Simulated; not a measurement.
# Magnetic order in a calculation of GdCr₂Si₂

GdCr₂Si₂ in the triclinic space group P1. Collinear spins, PBEsol+U. Red arrows stand for moments up, blue ones for moments down; the arrows' direction in space is only a way to draw them. Other atoms are drawn small. Thin lines mark a cell that repeats in the calculation.

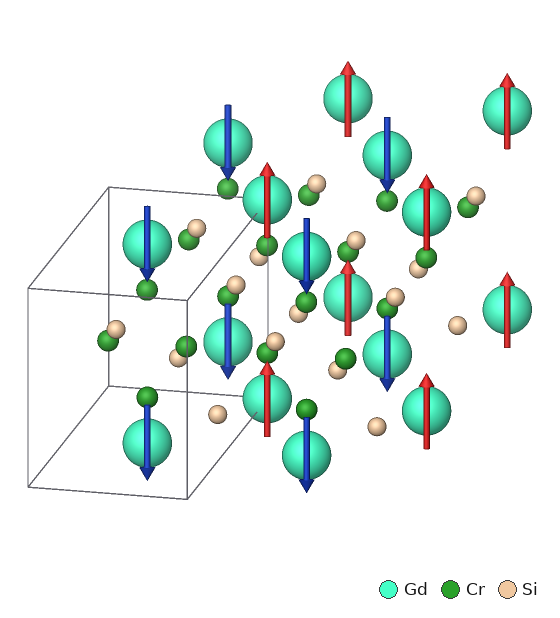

The Gd atoms carry 7.06 μB each, as the program attributes them to the atoms. Counted once each, as many moments point up as down, so the order is antiferromagnetic; the picture shows some atoms more than once. Seen from any one Gd atom, both Gd at 3.85 Å are antiparallel; both Gd at 3.88 Å are antiparallel; all four Gd at 5.47 Å are parallel. Whether this order is the lowest in energy takes runs of other orders to tell.

Cost of the run (SCF, PBEsol+U, spin-polarised, GdCr2Si2, 10 atoms, k-mesh 6×12×8, cutoff 420 eV): 3.2 min of wall time on 4 threads of Arm Neoverse V2, shared host.
